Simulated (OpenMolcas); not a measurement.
**doublet CH2O+: a chain of runs**

Wanted: a single-point energy (UHF/STO-3G), then a single-point energy (CASSCF(3,3)/STO-3G), then the energy (CASPT2(3,3)/STO-3G), then a single-point energy (SC-NEVPT2(3,3)/STO-3G), then a single-point energy (MRCI(3,3)/STO-3G) of doublet CH2O+. 

The results are computed with OpenMolcas 26.06.

**What is known from experiment.**

Formaldehyde is a planar molecule in its electronic ground state, X̃ ¹A₁. The ground-state rotational constants from earlier work, based on microwave frequencies and combination differences, are A″ = 281970.572 ± 0.024 MHz, B″ = 38836.0455 ± 0.0013 MHz and C″ = 34002.2034 ± 0.0012 MHz, as quoted in [1]. A fit to the Doppler-limited ultraviolet 2₀¹4₀³ band of the vapour at 293 K and 50 Pa gives 281970.85 ± 0.27, 38836.53 ± 0.27 and 34002.67 ± 0.16 MHz [1]. The two sets differ by less than 0.5 MHz, though for C″ this is about three times the fit uncertainty; the earlier set is the more precise. All these constants include zero-point motion. Those of the equilibrium structure are higher, by roughly 1 % for A and less for B and C.

The near-ultraviolet absorption leads to the Ã ¹A₂ state, which is pyramidal at equilibrium. Laser absorption at 293 K places the origin of the 2₀¹4₀³ band at 30340.08 cm⁻¹ and that of the 2₀²4₀¹ band at 919120592 ± 48 MHz, where the uncertainty is that of the fit only and the absolute accuracy is about 600 MHz [1]. Both upper levels carry quanta of C=O stretching and out-of-plane bending, so neither origin is a vertical or a 0–0 excitation energy. The upper-state constants A′, B′ and C′ are 246402.8 ± 4.0, 33158.0 ± 1.9 and 30268.8 ± 2.3 MHz for the level 2¹4³, and 259111.6 ± 4.3, 32952.3 ± 3.3 and 29764.4 ± 3.9 MHz for 2²4¹ [1]. Data at the high-wavenumber end were excluded from the 2₀¹4₀³ fit because line positions there were strongly perturbed [1].

Dual-comb spectroscopy of the vapour, at a resolution of 50 GHz, identified individual rovibronic transitions at 873.8, 874.6 and 875.4 THz (each ± 0.1 THz) in the 4₀³ band, and at 884.5 ± 0.2, 885.3 ± 0.2 and 886.2 ± 0.1 THz in the 2₀¹4₀¹ band [2]. These are not band maxima.

Photoionization of the gas, made by pyrolysis of paraformaldehyde, gives an appearance energy of 10.88 ± 0.04 eV for H₂CO⁺, from a linear extrapolation at threshold [3]. The source finds it in excellent agreement with the literature ionization energy [3].

The vibrational frequencies come from molecules in cold solids. In an argon matrix at 11 K, formaldehyde from irradiated methanol ice has its C=O stretch at 1742.1 cm⁻¹ and its CH₂ scissoring mode at 1499.1 cm⁻¹ [5]. Formaldehyde ice at 15 K absorbs near 1727 cm⁻¹ and at 1499 and 1253 cm⁻¹ [4]; the last band is probably the CH₂ rock. Formaldehyde formed from OCS and hydrogen atoms on amorphous water ice at 10 K has bands at 1720 and 1500 cm⁻¹ [6]. The C=O stretch is thus 15 to 22 cm⁻¹ lower in the ices than in argon, presumably through stronger intermolecular interactions, while the scissoring mode hardly moves. For the C=O stretch, the argon value is the closest of these to the free molecule. Harmonic frequencies for both modes lie higher than the observed fundamentals, by roughly 30 cm⁻¹, because of anharmonicity.

Sources

[1] "Spectroscopy of formaldehyde in the 30140-30790cm^-1 range" (2008, arXiv:0804.0207)
[2] "Broadband near-ultraviolet dual comb spectroscopy" (2023, arXiv:2312.07038)
[3] "Experimental Characterization of the Isomer-Selective Generation of the Astrochemically Relevant Hydroxymethylene Radical Cation (HCOH•+/DCOH•+)" (2024, doi:10.1021/acs.jpclett.4c02374)
[4] "H-atom addition and abstraction reactions in mixed CO, H2CO and CH3OH ices: an extended view on complex organic molecule formation" (2016, arXiv:1606.01049)
[5] "VIZSLA -- Versatile Ice Zigzag Sublimation Setup for Laboratory Astrochemistry" (2021, arXiv:2107.00445)
[6] "Successive H-atom addition to solid OCS on compact amorphous solid water" (2021, arXiv:2109.02296)

This is context; the session makes no direct comparison.

## Step 1: The molecule

CH2O+ has 4 atoms, charge +1, and is taken as a doublet. SMILES of the parent species: `[CH2][O]`. The shape is that of a GFN2-xTB optimisation. That shape belongs to the parent species and isn't relaxed for this state.

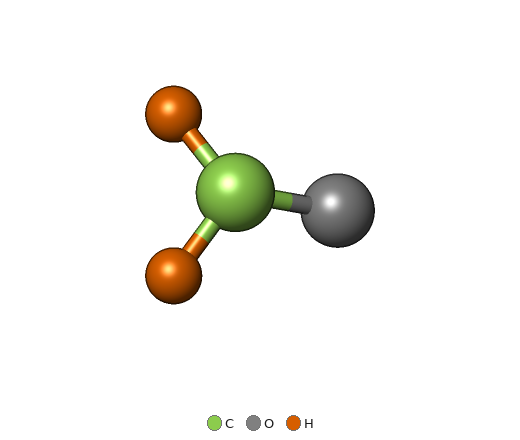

Viewed from a chosen angle; carbon green, oxygen grey, hydrogen orange.

## Step 2: The energy at UHF/STO-3G (run 1)

The input, step1.input:

```
&gateway
baslib
$CurrDir
basisset
C.STO-3G....
C1 0.053560 -0.032980 -0.216490 angstrom
End of Basis
basisset
O.STO-3G....
O2 0.971140 0.673500 0.315200 angstrom
End of Basis
basisset
H.STO-3G....
H3 -0.951980 0.417180 -0.270270 angstrom
H4 -0.072720 -1.057700 0.171560 angstrom
End of Basis
&seward
&scf
uhf
charge
1
spin
2
scramble
0.25
prorbitals
1 1
```

The basis set STO-3G is read from a file made from the Basis Set Exchange's data (not shown).

Run with:

```bash
$ export MOLCAS_MEM=1860
$ pymolcas step1.input > step1.log
```

The program printed:

```text
--- Start Module: gateway ---
[...]
--- Stop Module: gateway /rc=_RC_ALL_IS_WELL_ ---
--- Start Module: seward ---
[...]
      Basis functions           12
--- Stop Module: seward /rc=_RC_ALL_IS_WELL_ ---
--- Start Module: scf ---
[...]
       Convergence after  26 Iterations
[...]
::    Total SCF energy                               -112.0689476246
[...]
      Total spin, S                                     0.6651158009
[...]
      Total electronic charge=   15.000000
      Total            charge=    1.000000
[...]
      Dipole Moment (debye):
      Origin of the operator (angstrom)=    0.5046    0.3243    0.0781
                   X= -1.8927E+00               Y= -1.2468E+00               Z= -3.9451E-01           Total=  2.3005E+00
      Center of Charge (angstrom)
[...]
--- Stop Module: scf /rc=_RC_ALL_IS_WELL_ ---
[...]
```

Wall time 1.9 s (1 thread of Intel Xeon Platinum 8488C (Sapphire Rapids), shared host); peak memory 0.37 GiB.

## Step 3: A single-point energy at CASSCF(3,3)/STO-3G (run 2)

The input, step2.input:

```
&GATEWAY
 BASLIB = $CurrDir
 BASISSET
 C.STO-3G....
 C1 0.053560 -0.032980 -0.216490 angstrom
 End of Basis
 BASISSET
 O.STO-3G....
 O2 0.971140 0.673500 0.315200 angstrom
 End of Basis
 BASISSET
 H.STO-3G....
 H3 -0.951980 0.417180 -0.270270 angstrom
 H4 -0.072720 -1.057700 0.171560 angstrom
 End of Basis

&SEWARD

&RASSCF
 FILEORB = $CurrDir/step1.UnaOrb
 SPIN = 2
 NACTEL = 3 0 0
 INACTIVE = 6
 RAS2 = 3
 ORBLISTING = Nothing
 ORBAPPEAR = Compact
```

The basis set STO-3G is read from a file made from the Basis Set Exchange's data (not shown).

Run with:

```bash
$ export MOLCAS_MEM=1860
$ pymolcas step2.input > step2.log
```

The program printed:

```text
--- Start Module: gateway ---
[...]
--- Stop Module: gateway /rc=_RC_ALL_IS_WELL_ ---
--- Start Module: seward ---
[...]
      Basis functions           12
--- Stop Module: seward /rc=_RC_ALL_IS_WELL_ ---
--- Start Module: rasscf ---
[...]
      Number of active orbitals                  3
[...]
      Spin quantum number                      0.5
[...]
      Active orbitals                            3
[...]
      Number of CSFs                             8
[...]
      Number of root(s) required                 1
[...]
      Convergence after 13 iterations
[...]
      printout of CI-coefficients larger than  0.05 for root  1
      energy=    -112.098372
      conf/sym  111     Coeff  Weight
             1  2u0  -0.96388 0.92906
             4  udu  -0.10663 0.01137
             6  uud  -0.06156 0.00379
             8  0u2  -0.23618 0.05578
      Natural orbitals and occupation numbers for root  1
      sym 1:   1.873278   1.000000   0.126722
      ************************************************************************************************************************
      *                                                    Final results                                                     *
[...]
::    RASSCF root number  1 Total energy:   -112.09837151
[...]
      Total electronic charge=   15.000000
      Total            charge=    1.000000
[...]
      Dipole Moment (debye):
      Origin of the operator (angstrom)=    0.5046    0.3243    0.0781
                   X= -1.8405E+00               Y= -1.1909E+00               Z= -3.1172E-01           Total=  2.2142E+00
      Center of Charge (angstrom)
[...]
--- Stop Module: rasscf /rc=_RC_ALL_IS_WELL_ ---
[...]
```

Run time: 1.9 s. Hardware: 1 thread of Intel Xeon Platinum 8488C (Sapphire Rapids), shared host; peak memory 0.37 GiB.

## Step 4: The energy at CASPT2(3,3)/STO-3G (run 3)

The input, step3.inp:

```
* CH2O CASPT2

&GATEWAY
  BasLib=$CurrDir
  BasisSet
  C.STO-3G....
  C1 0.053560 -0.032980 -0.216490 angstrom
  End of Basis
  BasisSet
  O.STO-3G....
  O2 0.971140 0.673500 0.315200 angstrom
  End of Basis
  BasisSet
  H.STO-3G....
  H3 -0.951980 0.417180 -0.270270 angstrom
  H4 -0.072720 -1.057700 0.171560 angstrom
  End of Basis

&SEWARD

&RASSCF
  FileOrb=$CurrDir/step2.RasOrb
  Spin=2
  Nactel=3 0 0
  Inactive=6
  Ras2=3
  OrbListing=Nothing
  OrbAppear=Compact

&CASPT2
  Imaginary=0.1
  Frozen=2
```

The basis set STO-3G is read from a file made from the Basis Set Exchange's data (not shown).

Run with:

```bash
$ export MOLCAS_MEM=1860
$ pymolcas step3.inp > step3.log
```

The program printed:

```text
--- Start Module: gateway ---
[...]
--- Stop Module: gateway /rc=_RC_ALL_IS_WELL_ ---
[...]
      Basis functions           12
[...]
--- Start Module: rasscf ---
[...]
      Number of active orbitals                  3
[...]
      Spin quantum number                      0.5
[...]
      Active orbitals                            3
[...]
      Number of CSFs                             8
[...]
      Number of root(s) required                 1
[...]
      Convergence after  4 iterations
[...]
      printout of CI-coefficients larger than  0.05 for root  1
      energy=    -112.098372
      conf/sym  111     Coeff  Weight
             1  2u0  -0.96388 0.92906
             4  udu  -0.10663 0.01137
             6  uud  -0.06156 0.00379
             8  0u2  -0.23617 0.05578
      Natural orbitals and occupation numbers for root  1
      sym 1:   1.873284   1.000000   0.126716
      ************************************************************************************************************************
      *                                                    Final results                                                     *
[...]
::    RASSCF root number  1 Total energy:   -112.09837151
[...]
      Total electronic charge=   15.000000
      Total            charge=    1.000000
[...]
      Dipole Moment (debye):
      Origin of the operator (angstrom)=    0.5046    0.3243    0.0781
                   X= -1.8405E+00               Y= -1.1909E+00               Z= -3.1173E-01           Total=  2.2142E+00
      Center of Charge (angstrom)
[...]
--- Stop Module: rasscf /rc=_RC_ALL_IS_WELL_ ---
--- Start Module: caspt2 ---
[...]
 ###    WARNING: User changed nr of frozen orbitals.                         ###
 ###############################################################################
[...]
      E2 (Variational):          -0.0736875678
      Total energy:            -112.1720590748
[...]
      Reference weight:           0.96737
[...]
::    CASPT2 Root  1     Total energy:   -112.17205907
[...]
--- Stop Module: caspt2 /rc=_RC_ALL_IS_WELL_ ---
[...]
```

It took 1.8 s on 1 thread of Intel Xeon Platinum 8488C (Sapphire Rapids), shared host; peak memory 0.37 GiB.

## Step 5: A single-point energy at SC-NEVPT2(3,3)/STO-3G (run 4)

The input, step4.inp:

```
&GATEWAY
 BasLib=$CurrDir
 BasisSet
 C.STO-3G....
 C1 0.053560 -0.032980 -0.216490 angstrom
 End of Basis
 BasisSet
 O.STO-3G....
 O2 0.971140 0.673500 0.315200 angstrom
 End of Basis
 BasisSet
 H.STO-3G....
 H3 -0.951980 0.417180 -0.270270 angstrom
 H4 -0.072720 -1.057700 0.171560 angstrom
 End of Basis

&SEWARD

&RASSCF
 FileOrb=$CurrDir/step2.RasOrb
 Spin=2
 Nactel=3 0 0
 Inactive=6
 Ras2=3
 OrbListing=Nothing
 OrbAppear=Compact

&CASPT2
 SC-NEVPT2
 Frozen=2
```

The basis set STO-3G is read from a file made from the Basis Set Exchange's data (not shown).

Run with:

```bash
$ export MOLCAS_MEM=1860
$ pymolcas step4.inp > step4.log
```

The program printed:

```text
--- Start Module: gateway ---
[...]
--- Stop Module: gateway /rc=_RC_ALL_IS_WELL_ ---
[...]
      Basis functions           12
[...]
--- Start Module: rasscf ---
[...]
      Number of active orbitals                  3
[...]
      Spin quantum number                      0.5
[...]
      Active orbitals                            3
[...]
      Number of CSFs                             8
[...]
      Number of root(s) required                 1
[...]
      Convergence after  4 iterations
[...]
      printout of CI-coefficients larger than  0.05 for root  1
      energy=    -112.098372
      conf/sym  111     Coeff  Weight
             1  2u0  -0.96388 0.92906
             4  udu  -0.10663 0.01137
             6  uud  -0.06156 0.00379
             8  0u2  -0.23617 0.05578
      Natural orbitals and occupation numbers for root  1
      sym 1:   1.873284   1.000000   0.126716
      ************************************************************************************************************************
      *                                                    Final results                                                     *
[...]
::    RASSCF root number  1 Total energy:   -112.09837151
[...]
      Total electronic charge=   15.000000
      Total            charge=    1.000000
[...]
      Dipole Moment (debye):
      Origin of the operator (angstrom)=    0.5046    0.3243    0.0781
                   X= -1.8405E+00               Y= -1.1909E+00               Z= -3.1173E-01           Total=  2.2142E+00
      Center of Charge (angstrom)
[...]
--- Stop Module: rasscf /rc=_RC_ALL_IS_WELL_ ---
--- Start Module: caspt2 ---
[...]
 ###    WARNING: User changed nr of frozen orbitals.                         ###
 ###############################################################################
[...]
      E2 (Variational):          -0.0743276491
[...]
      E2 (Variational):          -0.0738693724
      Total energy:            -112.1722408794
[...]
      Reference weight:           0.96803
[...]
::    SC-NEVPT2 Root  1     Total energy:   -112.17224088
[...]
--- Stop Module: caspt2 /rc=_RC_ALL_IS_WELL_ ---
[...]
```

Run time: 1.7 s. Hardware: 1 thread of Intel Xeon Platinum 8488C (Sapphire Rapids), shared host; peak memory 0.37 GiB.

## Step 6: A single-point energy at MRCI(3,3)/STO-3G (run 5)

The input, step5.input:

```
* CH2O MRCI
>>> EXPORT MOLCAS_PRINT=2

&GATEWAY
 BasLib = $CurrDir
 BasisSet
 C.STO-3G....
 C1 0.053560 -0.032980 -0.216490 angstrom
 End of Basis
 BasisSet
 O.STO-3G....
 O2 0.971140 0.673500 0.315200 angstrom
 End of Basis
 BasisSet
 H.STO-3G....
 H3 -0.951980 0.417180 -0.270270 angstrom
 H4 -0.072720 -1.057700 0.171560 angstrom
 End of Basis

&SEWARD

&RASSCF
 FileOrb = $CurrDir/step2.RasOrb
 Spin = 2
 Nactel = 3 0 0
 Inactive = 6
 Ras2 = 3
 OrbListing = Nothing
 OrbAppear = Compact

&MOTRA
 LumOrb
 Frozen = 2

&GUGA
 Electrons = 11
 Spin = 2
 Inactive = 4
 Active = 3
 CIAll = 1

&MRCI
 SDCI
```

The basis set STO-3G is read from a file made from the Basis Set Exchange's data (not shown).

Run with:

```bash
$ export MOLCAS_MEM=1860
$ pymolcas step5.input > step5.log
```

The program printed:

```text
--- Start Module: gateway ---
[...]
--- Stop Module: gateway /rc=_RC_ALL_IS_WELL_ ---
[...]
      Basis functions           12
[...]
      Number of active orbitals                  3
[...]
      Spin quantum number                      0.5
[...]
      Active orbitals                            3
[...]
      Number of CSFs                             8
[...]
      Number of root(s) required                 1
[...]
      Convergence after  4 iterations
[...]
      printout of CI-coefficients larger than  0.05 for root  1
      energy=    -112.098372
      conf/sym  111     Coeff  Weight
             1  2u0  -0.96388 0.92906
             4  udu  -0.10663 0.01137
             6  uud  -0.06156 0.00379
             8  0u2  -0.23617 0.05578
      Natural orbitals and occupation numbers for root  1
      sym 1:   1.873284   1.000000   0.126716
      ************************************************************************************************************************
      *                                                    Final results                                                     *
[...]
::    RASSCF root number  1 Total energy:   -112.09837151
[...]
      Dipole Moment (debye):
      Origin of the operator (angstrom)=    0.5046    0.3243    0.0781
                   X= -1.8405E+00               Y= -1.1909E+00               Z= -3.1173E-01           Total=  2.2142E+00
      Center of Charge (angstrom)
[...]
      *** WARNING: Default frozen orbitals is overwritten by user input.
      *** Default values:   2
[...]
--- Start Module: guga ---
[...]
--- Stop Module: guga /rc=_RC_ALL_IS_WELL_ ---
--- Start Module: mrci ---
[...]
       (But an ACPF correction will be computed)
       USE THE DEFAULT ACPF G-VALUE GFAC=  0.18181818181818182
[...]
                      CI ENERGY:  -112.19340287
[...]
                ACPF CORRECTION:    -0.00526134
[...]
      Total electronic charge=   15.000000
      Total            charge=    1.000000
[...]
     ACPF CORRECTION:     -0.00526134
[...]
  CI State   1     Total energy:   -112.19340287     QDav:     -0.00651063     QACPF:     -0.00526134
[...]
--- Stop Module: mrci /rc=_RC_ALL_IS_WELL_ ---
[...]
```

Wall time 1.9 s (1 thread of Intel Xeon Platinum 8488C (Sapphire Rapids), shared host); peak memory 0.37 GiB.

## Step 7: What came out

```
                                             quantity          value
                      run 1, UHF/STO-3G: total energy  -112.06895 Eh
run 1, UHF/STO-3G: HOMO energy (highest over α and β)      -23.13 eV
 run 1, UHF/STO-3G: LUMO energy (lowest over α and β)       -5.39 eV
                              run 1, UHF/STO-3G: ⟨S²⟩          1.107
              run 2, CASSCF(3,3)/STO-3G: total energy  -112.09837 Eh
              run 3, CASPT2(3,3)/STO-3G: total energy  -112.17206 Eh
           run 4, SC-NEVPT2(3,3)/STO-3G: total energy  -112.17224 Eh
                run 5, MRCI(3,3)/STO-3G: total energy  -112.19340 Eh
```

In words: ⟨S²⟩ (run 1, UHF/STO-3G) is 1.11 where a pure doublet has 0.75: the reference is spin-contaminated. Mulliken charges (run 4, SC-NEVPT2(3,3)/STO-3G) of the CASSCF density run from +0.17 on C1 to +0.31 on O2; they depend strongly on the basis.
